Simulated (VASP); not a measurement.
**Which magnetic order does MnSb take?**

Wanted: the lowest of several collinear orders of MnSb. The start is a cell from a database of measured crystal structures.

Method: PBE, spin-polarised from a ferromagnetic start; plane waves and PAW (Sb, Mn), in the first sound run; inputs show where later runs differ, in VASP 6.6.1.

The database entry behind the starting cell differs from later determinations by our own check (a about 0.5 % long), so it need not match the best structure at ambient conditions.

### Step 1. The structure

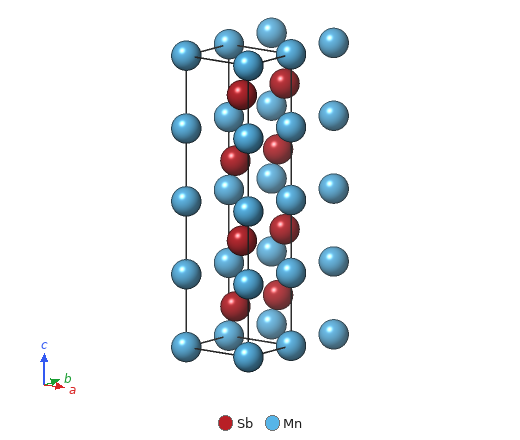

The starting structure, seen slightly off an axis (antimony red, manganese blue). 1×2×1 cells are drawn. Some periodic images of atoms are drawn too.

As a file:

```cif
data_structure
_symmetry_space_group_name_H-M 'P6_3/mmc'
_symmetry_Int_Tables_number 194
_cell_length_a 4.1500
_cell_length_b 4.1500
_cell_length_c 5.7800
_cell_angle_alpha 90.000
_cell_angle_beta 90.000
_cell_angle_gamma 120.000
_cell_volume 86.21
loop_
_atom_site_label
_atom_site_type_symbol
_atom_site_symmetry_multiplicity
_atom_site_Wyckoff_symbol
_atom_site_fract_x
_atom_site_fract_y
_atom_site_fract_z
_atom_site_occupancy
Sb1 Sb 2 c 0.66667 0.33333 0.75000 1
Mn1 Mn 2 a 0.00000 0.00000 0.50000 1
```

### Step 2. Relax in the ferromagnetic state

All later runs share one geometry, relaxed here from a start with parallel moments.

The input, INCAR:

```
SYSTEM = MnSb
PREC = Accurate
ENCUT = 350
EDIFF = 1E-05
NELM = 120
ISMEAR = 0
SIGMA = 0.05
LREAL = .FALSE.
ALGO = Normal
GGA = PE
NBANDS = 46
ISPIN = 2
MAGMOM = 0 0 0 0 4 4 4 4
LASPH = .TRUE.
LMAXMIX = 4
LORBIT = 11
LWAVE = .FALSE.
LCHARG = .FALSE.
IBRION = 2
NSW = 30
ISIF = 3
EDIFFG = -0.02
POTIM = 0.4
```

The input, POSCAR:

```
MnSb
1.0
    4.1500000000      0.0000000000      0.0000000000
   -2.0750000000      3.5940054257      0.0000000000
    0.0000000000      0.0000000000     11.5600000000
Sb Mn
4 4
Direct
    0.6666666667      0.3333333333      0.3750000000
    0.6666666667      0.3333333333      0.8750000000
    0.3333333333      0.6666666667      0.1250000000
    0.3333333333      0.6666666667      0.6250000000
    0.0000000000      0.0000000000      0.2500000000
    0.0000000000      0.0000000000      0.7500000000
    0.0000000000      0.0000000000      0.0000000000
    0.0000000000      0.0000000000      0.5000000000
```

The input, KPOINTS:

```
Automatic mesh
0
Gamma
5 5 2
0 0 0
```

PAW data sets: Sb and Mn (PBE family, release 64).

Launch:

```
> mpirun -np 1 vasp_std
```

The log of the run:

```text
[banner, memory and clock lines left out]
running    1 mpi-ranks, on    1 nodes
 distrk:  each k-point on    1 cores,    1 groups
 distr:  one band on    1 cores,    1 groups

 POSCAR found type information on POSCAR SbMn
 POSCAR found :  2 types and       8 ions
 LDA part: xc-table for (Slater+PW92), standard interpolation
 POSCAR, INCAR and KPOINTS ok, starting setup
 FFT: planning ... GRIDC
 FFT: planning ... GRID_SOFT
 FFT: planning ... GRID
 WAVECAR not read
 entering main loop
       N       E                     dE             d eps       ncg     rms          rms(c)
DAV:   1     0.283343316159E+03    0.28334E+03   -0.13008E+04  1840   0.715E+02
DAV:   2    -0.347231163595E+02   -0.31807E+03   -0.29081E+03  1840   0.222E+02
DAV:   3    -0.555875206188E+02   -0.20864E+02   -0.19386E+02  2408   0.693E+01
DAV:   4    -0.564271983274E+02   -0.83968E+00   -0.83264E+00  2528   0.133E+01
DAV:   5    -0.564614250897E+02   -0.34227E-01   -0.34216E-01  2610   0.257E+00    0.194E+01
DAV:   6    -0.603297681067E+02   -0.38683E+01   -0.46296E+01  2748   0.798E+01    0.352E+01
DAV:   7    -0.521479889836E+02    0.81818E+01   -0.14915E+01  2486   0.523E+01    0.840E+00
DAV:   8    -0.525727966556E+02   -0.42481E+00   -0.18749E+00  2478   0.735E+00    0.403E+00
DAV:   9    -0.525972523856E+02   -0.24456E-01   -0.28201E-01  2572   0.445E+00    0.191E+00
DAV:  10    -0.526042807283E+02   -0.70283E-02   -0.34837E-02  2812   0.146E+00    0.149E+00
DAV:  11    -0.526055508564E+02   -0.12701E-02   -0.91336E-03  2538   0.889E-01    0.660E-01
DAV:  12    -0.526056559138E+02   -0.10506E-03   -0.62598E-03  2628   0.729E-01    0.205E-01
DAV:  13    -0.526059694937E+02   -0.31358E-03   -0.60381E-04  2596   0.207E-01    0.116E-01
DAV:  14    -0.526061843362E+02   -0.21484E-03   -0.40358E-04  2742   0.168E-01    0.481E-02
DAV:  15    -0.526062057063E+02   -0.21370E-04   -0.33347E-05  1994   0.420E-02    0.213E-02
DAV:  16    -0.526062084179E+02   -0.27115E-05   -0.26499E-06  1088   0.179E-02
   1 F= -.52606208E+02 E0= -.52605012E+02  d E =-.526062E+02  mag=    13.2089
 curvature:   0.00 expect dE= 0.000E+00 dE for cont linesearch  0.000E+00
 trial: gam= 0.00000 g(F)=  0.582E-47 g(S)=  0.226E+00 ort = 0.000E+00 (trialstep = 0.100E+01)
 search vector abs. value=  0.226E+00
 bond charge predicted
       N       E                     dE             d eps       ncg     rms          rms(c)
DAV:   1    -0.535603811150E+02   -0.95418E+00   -0.18000E+01  2096   0.431E+01    0.934E+00
DAV:   2    -0.534373553677E+02    0.12303E+00   -0.43624E+00  2530   0.297E+01    0.113E+01
DAV:   3    -0.527323353381E+02    0.70502E+00   -0.10814E+00  2512   0.165E+01    0.177E+00
DAV:   4    -0.527270301063E+02    0.53052E-02   -0.15170E-01  2410   0.167E+00    0.102E+00
DAV:   5    -0.527108747273E+02    0.16155E-01   -0.49156E-02  2800   0.233E+00    0.554E-01
DAV:   6    -0.527101504573E+02    0.72427E-03   -0.32680E-03  2478   0.668E-01    0.291E-01
DAV:   7    -0.527096419648E+02    0.50849E-03   -0.68184E-04  2384   0.163E-01    0.139E-01
DAV:   8    -0.527094299490E+02    0.21202E-03   -0.14858E-04  2864   0.152E-01    0.334E-02
DAV:   9    -0.527094382015E+02   -0.82525E-05   -0.25199E-05  1678   0.318E-02
   2 F= -.52709438E+02 E0= -.52707167E+02  d E =-.103230E+00  mag=    13.0572
[...]
3 F= -.52710927E+02 E0= -.52709229E+02  d E =-.104718E+00  mag=    13.0919
[...]
4 F= -.52710951E+02 E0= -.52709354E+02  d E =-.104742E+00  mag=    13.0972
[...]
5 F= -.52683523E+02 E0= -.52682673E+02  d E =-.773143E-01  mag=    13.1457
[...]
6 F= -.52710821E+02 E0= -.52709338E+02  d E =-.104613E+00  mag=    13.1024
[...]
7 F= -.52712159E+02 E0= -.52710553E+02  d E =-.133799E-02  mag=    13.1035
 trial-energy change:   -0.001338  1 .order   -0.001358   -0.001648   -0.001069
 step:   2.7663(harm=  2.7663)  dis= 0.00000  next Energy=   -52.713166 (dE=-0.234E-02)
 bond charge predicted
       N       E                     dE             d eps       ncg     rms          rms(c)
DAV:   1    -0.527151600124E+02   -0.30008E-02   -0.18197E-01  2134   0.202E+00    0.358E-01
DAV:   2    -0.527137389073E+02    0.14211E-02   -0.58884E-03  2802   0.784E-01    0.293E-01
DAV:   3    -0.527133484474E+02    0.39046E-03   -0.13325E-03  2614   0.519E-01    0.175E-01
DAV:   4    -0.527131701439E+02    0.17830E-03   -0.27525E-04  2350   0.905E-02    0.714E-02
DAV:   5    -0.527130949468E+02    0.75197E-04   -0.10266E-04  2630   0.108E-01    0.161E-02
DAV:   6    -0.527130945715E+02    0.37528E-06   -0.17479E-05  1324   0.440E-02
   8 F= -.52713095E+02 E0= -.52711188E+02  d E =-.227319E-02  mag=    13.1046
 curvature:  -1.35 expect dE=-0.701E-04 dE for cont linesearch -0.380E-07
 trial: gam=-0.01279 g(F)=  0.746E-48 g(S)=  0.521E-04 ort =-0.683E-05 (trialstep = 0.133E+01)
 search vector abs. value=  0.525E-04
 reached required accuracy - stopping structural energy minimisation
```

Run time: 6.3 min. Hardware: 1 MPI rank of AMD EPYC 9R45, shared host; peak memory 0.27 GiB.

Lines that name or quote the potential files are left out of all logs, and their timing lines are given in words.

From OUTCAR (step 2):

```text
ion  position               nearest neighbor table
   1  0.667  0.333  0.375-   5 2.80   8 2.80   5 2.80   8 2.80   5 2.80   8 2.80   3 3.75   4 3.75
                             3 3.75   4 3.75   3 3.75   4 3.75
   2  0.667  0.333  0.875-   6 2.80   7 2.80   6 2.80   7 2.80   6 2.80   7 2.80   3 3.75   4 3.75
                             3 3.75   4 3.75   3 3.75   4 3.75
   3  0.333  0.667  0.125-   5 2.80   7 2.80   5 2.80   7 2.80   5 2.80   7 2.80   1 3.75   2 3.75
                             1 3.75   2 3.75   1 3.75   2 3.75
   4  0.333  0.667  0.625-   6 2.80   8 2.80   6 2.80   8 2.80   6 2.80   8 2.80   1 3.75   2 3.75
                             1 3.75   2 3.75   1 3.75   2 3.75
   5  0.000  0.000  0.250-   1 2.80   3 2.80   3 2.80   1 2.80   1 2.80   3 2.80   7 2.89   8 2.89

  LATTYP: Found a hexagonal cell.
 ALAT       =     4.1500000000
 C/A-ratio  =     2.7855421687

 Subroutine GETGRP returns: Found 24 space group operations
 (whereof 12 operations were pure point group operations)

The static configuration has the point symmetry D_3d.
 The point group associated with its full space group is D_6h.

 Found     10 irreducible k-points:

   k-points           NKPTS =     10   k-points in BZ     NKDIM =     10   number of bands    NBANDS=     46

   dimension x,y,z NGX =    28 NGY =   28 NGZ =   72
   dimension x,y,z NGXF=    56 NGYF=   56 NGZF=  144

   ENCUT  =  350.0 eV  25.72 Ry    5.07 a.u.   6.33  6.33 17.63*2*pi/ulx,y,z

   NELECT =      48.0000    total number of electrons

 k-points in reciprocal lattice and weights: Automatic mesh
   0.00000000  0.00000000  0.00000000       0.020
   0.20000000  0.00000000  0.00000000       0.120
   0.40000000  0.00000000  0.00000000       0.120
   0.20000000  0.20000000  0.00000000       0.120
   0.40000000  0.20000000  0.00000000       0.120
   0.00000000  0.00000000  0.50000000       0.020
   0.20000000  0.00000000  0.50000000       0.120
   0.40000000  0.00000000  0.50000000       0.120
   0.20000000  0.20000000  0.50000000       0.120
   0.40000000  0.20000000  0.50000000       0.120

 average (electrostatic) potential at core
       1 -85.3508       2 -85.3508       3 -85.3508       4 -85.3508       5 -42.5814
       6 -42.5814       7 -42.5814       8 -42.5814

 E-fermi :   7.3141

 spin component 1
 k-point     1 :       0.0000    0.0000    0.0000
  band No.  band energies     occupation
    ...
     23       5.5535      1.00000
     24       5.5535      1.00000
     25       6.9179      1.00000
     26       6.9179      1.00000
     27       7.0483      1.00000
     28       7.8260      0.00000
     29       7.8260      0.00000
     30       9.1776      0.00000
     31       9.1776      0.00000
     32       9.1776      0.00000
    ...

 k-point     2 :       0.2000    0.0000    0.0000
  band No.  band energies     occupation
    ...
     25       5.8478      1.00000
     26       6.7821      1.00000
     27       6.7882      1.00000
     28       6.7882      1.00000
     29       6.8912      1.00000
     30       8.0136      0.00000
     31       8.0136      0.00000
     32       8.2518      0.00000
     33       8.4373      0.00000
     34       8.4373      0.00000
    ...

 k-point     3 :       0.4000    0.0000    0.0000
  band No.  band energies     occupation
    ...
     26       5.4637      1.00000
     27       5.4637      1.00000
     28       5.5479      1.00000
     29       6.0077      1.00000
     30       6.8653      1.00000
     31       7.6163      0.00000
     32       7.6163      0.00000
     33       8.4371      0.00000
     34       8.5424      0.00000
     35       8.5424      0.00000
    ...

 k-point     4 :       0.2000    0.2000    0.0000
  band No.  band energies     occupation
    ...
     27       6.0250      1.00000
     28       6.0250      1.00000
     29       6.4693      1.00000
     30       6.4693      1.00000
     31       6.5536      1.00000
     32       8.4900      0.00000
     33       8.5172      0.00000
     34       8.6910      0.00000
     35       9.3868      0.00000
     36       9.3868      0.00000
    ...

 k-point     5 :       0.4000    0.2000    0.0000
  band No.  band energies     occupation
    ...
     28       5.5385      1.00000
     29       5.8058      1.00000
     30       6.1507      1.00000
     31       6.1507      1.00000
     32       7.2509      0.96300
     33       7.6376      0.00000
     34       8.5292      0.00000
     35      10.1610      0.00000
     36      10.2173      0.00000
     37      10.2173      0.00000
    ...

 k-point     6 :       0.0000    0.0000    0.5000
  band No.  band energies     occupation
    ...
     22       5.2299      1.00000
     23       5.2299      1.00000
     24       5.2299      1.00000
     25       6.7646      1.00000
     26       6.7646      1.00000
     27       8.3448      0.00000
     28       8.3448      0.00000
     29       8.3448      0.00000
     30       8.3448      0.00000
     31       8.7436      0.00000
    ...

  Total       -0.0588153     -0.0588153     -0.0622429      0.0000000      0.0000000      0.0000000
  in kB       -0.5736820     -0.5736820     -0.6071155      0.0000000      0.0000000      0.0000000
  external PRESSURE =      -0.5848265 kB  Pullay stress =       0.0000000 kB

  energy-cutoff  :      350.00
  volume of cell :      164.26
      direct lattice vectors                 reciprocal lattice vectors
     4.103616470  0.000000000  0.000000000     0.243687491  0.140693038 -0.000000000
    -2.051808235  3.553836110 -0.000000000     0.000000000  0.281386077  0.000000000
     0.000000000 -0.000000000 11.263288543     0.000000000  0.000000000  0.088784017

 POSITION                                       TOTAL-FORCE (eV/Angst)
 -----------------------------------------------------------------------------------
      2.05181      1.18461      4.22373        -0.000000      0.000000      0.000000
      2.05181      1.18461      9.85538         0.000000      0.000000      0.000000
     -0.00000      2.36922      1.40791        -0.000000     -0.000000      0.000000
     -0.00000      2.36922      7.03956        -0.000000     -0.000000      0.000000
      0.00000     -0.00000      2.81582        -0.000000     -0.000000     -0.000000
      0.00000     -0.00000      8.44747        -0.000000     -0.000000     -0.000000
      0.00000      0.00000      0.00000        -0.000000     -0.000000     -0.000000
      0.00000     -0.00000      5.63164        -0.000000     -0.000000     -0.000000
 -----------------------------------------------------------------------------------
    total drift:                                0.000000     -0.000000      0.000000

  FREE ENERGIE OF THE ION-ELECTRON SYSTEM (eV)
  ---------------------------------------------------
  free  energy   TOTEN  =       -52.7130945715 eV

  energy  without entropy=      -52.7092814420  energy(sigma->0) =      -52.71118801

 reached required accuracy - stopping structural energy minimisation

 total charge
# of ion       s       p       d       tot
------------------------------------------
    1        1.142   1.280   0.046   2.468
    2        1.142   1.280   0.046   2.468
    3        1.142   1.280   0.046   2.468
    4        1.142   1.280   0.046   2.468
    5        0.287   0.280   5.044   5.612
    6        0.287   0.280   5.044   5.612
    7        0.287   0.280   5.044   5.612
    8        0.287   0.280   5.044   5.612
--------------------------------------------------
tot          5.715   6.241  20.363  32.319

 magnetization (x)
# of ion       s       p       d       tot
------------------------------------------
    1        0.013  -0.140   0.007  -0.120
    2        0.013  -0.140   0.007  -0.120
    3        0.013  -0.140   0.007  -0.120
    4        0.013  -0.140   0.007  -0.120
    5        0.037   0.025   3.233   3.295
    6        0.037   0.025   3.233   3.295
    7        0.037   0.025   3.233   3.295
    8        0.037   0.025   3.233   3.295
--------------------------------------------------
tot          0.200  -0.459  12.960  12.701

[... 6 further parts left out ...]
```

The magnetic state follows from one typed start and may not be the lowest. The k-mesh is coarse for a metal. The data set Mn keeps the semicore shell frozen, which is cheaper and a little less accurate. The run keeps the 24 symmetry operations of its start, so it cannot find a distortion of lower symmetry.

Step by step:

```
step  energy less that of the first step (eV)  largest force (eV/Å)  pressure (GPa)  volume (Å³)
   1                                   0.0000                0.0000           -3.63       172.42
   2                                  -0.1032                0.0000            0.49       162.84
   3                                  -0.1047                0.0000            0.06       163.74
   4                                  -0.1047                0.0000            0.17       163.91
   5                                  -0.0773                0.0000           -1.92       168.13
   6                                  -0.1046                0.0000           -0.08       164.15
   7                                  -0.1060                0.0000           -0.06       164.19
   8                                  -0.1069                0.0000           -0.06       164.26
```

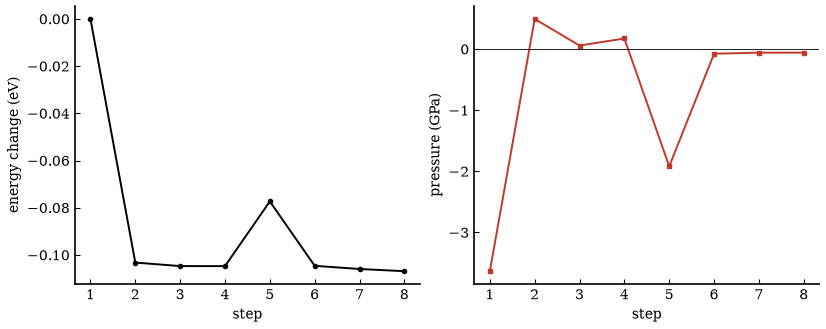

Energy and pressure along the relaxation.

```
     cell as run  before   after  change
           a (Å)   4.150   4.104  -1.1 %
           b (Å)   4.150   4.104  -1.1 %
           c (Å)  11.560  11.263  -2.6 %
volume (Å³/atom)   21.55   20.53  -4.7 %
```

The relaxed structure:

```xyz
8
Lattice="4.1036 0.0000 0.0000 -2.0518 3.5538 0.0000 0.0000 0.0000 11.2633" Properties=species:S:1:pos:R:3 pbc="T T T"
Sb    2.0518    1.1846    4.2237
Sb    2.0518    1.1846    9.8554
Sb    0.0000    2.3692    1.4079
Sb    0.0000    2.3692    7.0396
Mn    0.0000    0.0000    2.8158
Mn    0.0000    0.0000    8.4475
Mn    0.0000    0.0000    0.0000
Mn    0.0000    0.0000    5.6316
```

This step gave:

- electronic steps: 64
- electrons: 48
- free energy (TOTEN): -52.7131 eV
- energy at zero smearing: -52.7112 eV
- Fermi energy: 7.314 eV
- moment of the cell, from the last line of the log: 13.1 μB
- metallic: yes

Spin moment in the PAW sphere by atom:

```
atom  spin moment in the PAW sphere (μB)
 Sb1                               -0.12
 Sb2                               -0.12
 Sb3                               -0.12
 Sb4                               -0.12
 Mn5                                3.29
 Mn6                                3.29
 Mn7                                3.29
 Mn8                                3.29
```

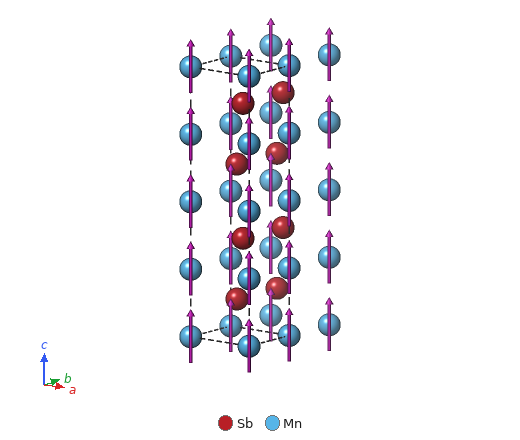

Spin moment in the PAW sphere as arrows, the longest 3.29 μB. Up and down stand for the sign. Arrows give size and sign along the axis of quantisation, drawn up and down the page. 1×2×1 cells are drawn. Some periodic images of atoms are drawn too.

The run ended after 8 ionic steps, 0.107 eV below its first step, once forces and stress met EDIFFG = -0.02.

(Part 1 of 3 ends here.)

[Lines on the potential files, build, host, timing and source positions are cut from VASP's logs without a mark.]

[Logs are printed without paths, hosts, clocks, repeated set-up lines and the standing remarks that a program may print on its own settings, such as how far it seeks lower states.]

[Hosts, paths, dates, database ids (printed as entryN), source tags and the programs' standing remarks are cut or masked in the printed files.]

[Runs that stopped without an error message from VASP are left out.]

[In band tables of VASP the shares of atoms and orbitals are scaled to a sum of 1 inside the atoms' spheres.]
